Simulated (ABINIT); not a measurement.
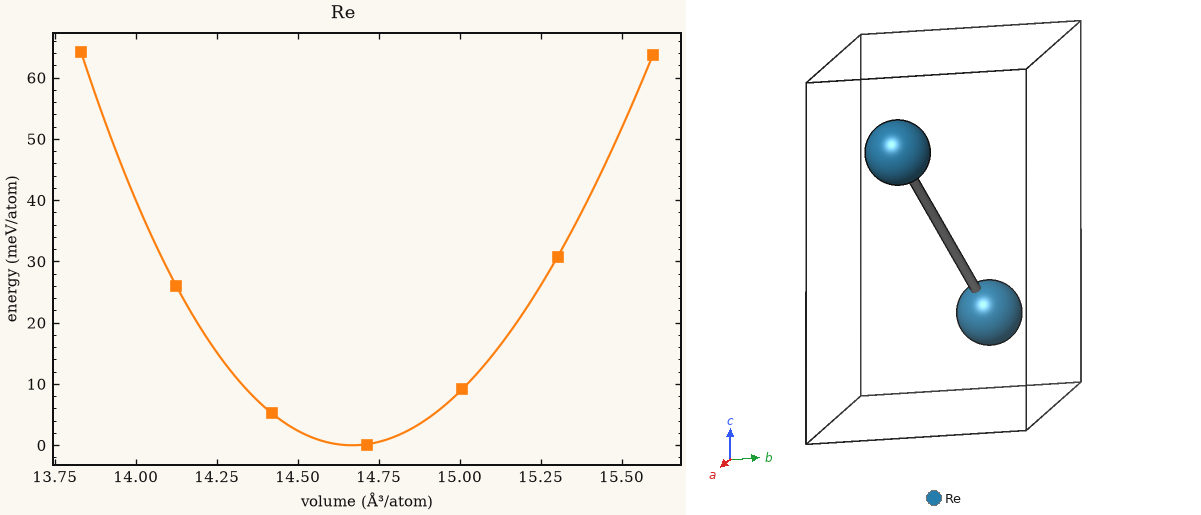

**Figure.** Energy against volume for Re, space group P6_3/mmc (No. 194). The conventional cell is drawn beside the plot.

A third-order Birch–Murnaghan fit gives V0 = 14.67 Å³/atom, B0 = 388 GPa and B′ = 4.4. The energy is 64.13 meV/atom at volume 13.83 Å³/atom and 63.74 meV/atom at 15.60 Å³/atom; the lowest computed point is at volume 14.71 Å³/atom (0.12 meV/atom).

Computed with ABINIT 10.8.3: plane-wave DFT, no spin polarisation; energies at scaled volumes of the given cell, shape and fractions fixed, counted from the fit's minimum, third-order Birch-Murnaghan fit. Level: LDA.

```
       setting        value
        k mesh      11×11×6
   occupations  Fermi–Dirac
smearing width      0.05 eV
    potentials      HGH LDA
   wave cutoff     435.4 eV
```

Starting cell:
```
CELL_PARAMETERS angstrom
2.76080 0.00000 0.00000
-1.38040 2.39092 0.00000
0.00000 0.00000 4.45820
ATOMIC_POSITIONS crystal
Re 0.66667 0.33333 0.75000
Re 0.33333 0.66667 0.25000
```

Note: pressures at fixed basis lie under the slope of the energies; the cutoff is too low for a sound stress, which is left out; shape and atomic fractions are frozen while scaling, which makes layered, chain and framework solids too stiff.

Input file:
```
# Datasets: one volume each
ndtset 7
getwfk -1
scalecart1 3*0.9795861087
scalecart2 3*0.9864848297
scalecart3 3*0.9932883884
scalecart4 3*1.0000000000
scalecart5 3*1.0066227096
scalecart6 3*1.0131594038
scalecart7 3*1.0196128224

# Pseudopotentials
pp_dirpath "./"
pseudos "Re.hgh"

# Structure
acell 3*1.0 Angstrom
rprim
     2.7608000000     0.0000000000     0.0000000000
    -1.3804000000     2.3909229348     0.0000000000
     0.0000000000     0.0000000000     4.4582000000
ntypat 1
znucl 75
natom 2
typat 1 1
xred
     0.6666666667     0.3333333333     0.7500000000
     0.3333333333     0.6666666667     0.2500000000

# Plane-wave basis
ecut 16.0

# k points
kptopt 1
ngkpt 11 11 6
nshiftk 1
shiftk 0.0 0.0 0.0

# Exchange and correlation
ixc 7

# Bands and occupations
nband 11
occopt 3
tsmear 0.00183747

# SCF cycle
nstep 100
tolvrs 1.0e-10

# Output
iomode 3
prtwf 1
prtden 0
prteig 0
prtebands 0
enunit 2
```

Launched with:
```bash
abinit run.abi > log 2>&1
```

The LDA equation of state behind this (2 atoms in its input) took 55 s of wall time on one thread of Arm Neoverse V1. The host was shared with other jobs.
